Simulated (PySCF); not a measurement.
# MP2/aug-cc-pVDZ run of C2H2 (acetylene)

What is the vertical ionisation energy of C2H2 (acetylene) at MP2/aug-cc-pVDZ? The job is set up through a Python script.

Program for the calculation: PySCF 2.14.0.

2 further runs of the same task are left out: 2 set aside as unsound or not needed.

**The experiment to reproduce.**

From NIST CCCBDB, for the gas: vertical ionisation energy 11.49 eV.

The results are compared with them further down.

**1. Starting point**

C2H2 has 4 atoms, charge 0, and is taken as a singlet. SMILES: `C#C`. Geometry: relaxed at PBE0-D4/def2-TZVP.

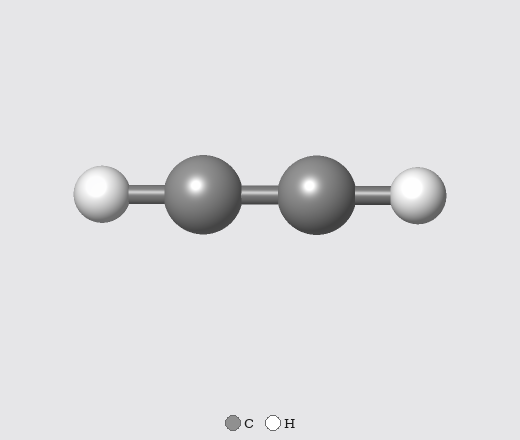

The structure, seen from a chosen angle (carbon grey, hydrogen white).

**2. The energy at MP2/aug-cc-pVDZ**

Input file input.py:

```python
# C#C
from pyscf import gto, mp

molecule = gto.M(
    atom='C 0.155500 -0.542100 0.200400; C -0.155500 0.542100 -0.200400; H 0.432200 -1.506500 0.556900; H -0.432200 1.506500 -0.556900',
    max_memory=1860,
    verbose=3,
    spin=0,
    basis='aug-cc-pvdz',
)

mf = molecule.RHF()
mf.conv_tol = 1e-10
mf.kernel()
if not mf.converged:
    mf = mf.newton().run(mf.mo_coeff, mf.mo_occ)

pt = mp.MP2(mf).run()
etot = pt.e_tot
print('E(%s) = %.9f' % ('MP2', etot))
```

On the command line:

```sh
$ OMP_NUM_THREADS=1 python input.py
```

Standard output:

```text
converged SCF energy = -76.8286671411786
E(RMP2) = -77.0960236276824  E_corr = -0.267356486503884
E(SCS-RMP2) = -77.0933882688994  E_corr = -0.264721127720891
E(MP2) = -77.096023628
```

Wall time 1.1 s (1 thread of Arm Neoverse V1, shared host); peak memory 0.14 GiB.

**3. The doublet cation**

Input file input.py:

```python
from pyscf import gto, mp

system = gto.M(
    atom='''
C      0.155500    -0.542100     0.200400
C     -0.155500     0.542100    -0.200400
H      0.432200    -1.506500     0.556900
H     -0.432200     1.506500    -0.556900
''',
    basis='aug-cc-pvdz',
    verbose=3,
    max_memory=1860,
    charge=1,
    spin=1,
)

calc0 = system.UHF()
calc0.conv_tol = 1e-10
calc0.kernel()
if not calc0.converged:
    calc0 = calc0.newton().run(calc0.mo_coeff, calc0.mo_occ)

pt = mp.MP2(calc0).run()
etot = pt.e_tot
print('E(%s) = %.9f' % ('MP2', etot))
```

On the command line:

```sh
$ OMP_NUM_THREADS=1 python input.py
```

Standard output:

```text
converged SCF energy = -76.466462848018  <S^2> = 0.75434767  2S+1 = 2.004343
E(UMP2) = -76.6719304166102  E_corr = -0.20546756859222
E(SCS-UMP2) = -76.6730429007669  E_corr = -0.206580052748887
E(MP2) = -76.671930417
```

It took 1.3 s on 1 thread of Arm Neoverse V1, shared host; peak memory 0.14 GiB.

**4. What came out**

At MP2/aug-cc-pVDZ:

| quantity | value |
| --- | --- |
| singlet C2H2: total energy | -77.09602 Eh |
| singlet C2H2: dipole moment (Hartree–Fock density) | 0.00 D |
| singlet C2H2: HOMO energy (Hartree–Fock orbitals) | -11.22 eV |
| singlet C2H2: LUMO energy (Hartree–Fock orbitals) | 1.02 eV |
| singlet C2H2: HOMO–LUMO gap (Hartree–Fock orbitals) | 12.24 eV |
| singlet C2H2: correlation energy | -267.4 mEh |
| doublet cation: total energy | -76.67193 Eh |
| doublet cation: HOMO energy (Hartree–Fock orbitals) (highest over α and β) | -20.50 eV |
| doublet cation: LUMO energy (Hartree–Fock orbitals) (lowest over α and β) | -8.70 eV |
| doublet cation: correlation energy | -205.5 mEh |
| doublet cation: ⟨S²⟩ of the reference determinant | 0.754 |
| vertical ionisation energy (to the doublet cation) | 11.540 eV |

**Reading.** Removing an electron at fixed nuclei costs 11.54 eV (1113 kJ/mol). The measured vertical value is 11.49 eV (NIST CCCBDB): this level is 0.05 eV (0.4 %) too high. Mulliken charges (singlet C2H2) of the mean-field density run from -0.25 on H3 to +0.25 on C1; in a basis this large or diffuse they mean little. Mulliken charges (doublet cation) of the mean-field density run from -0.12 on H3 to +0.62 on C1; in a basis this large or diffuse they mean little.
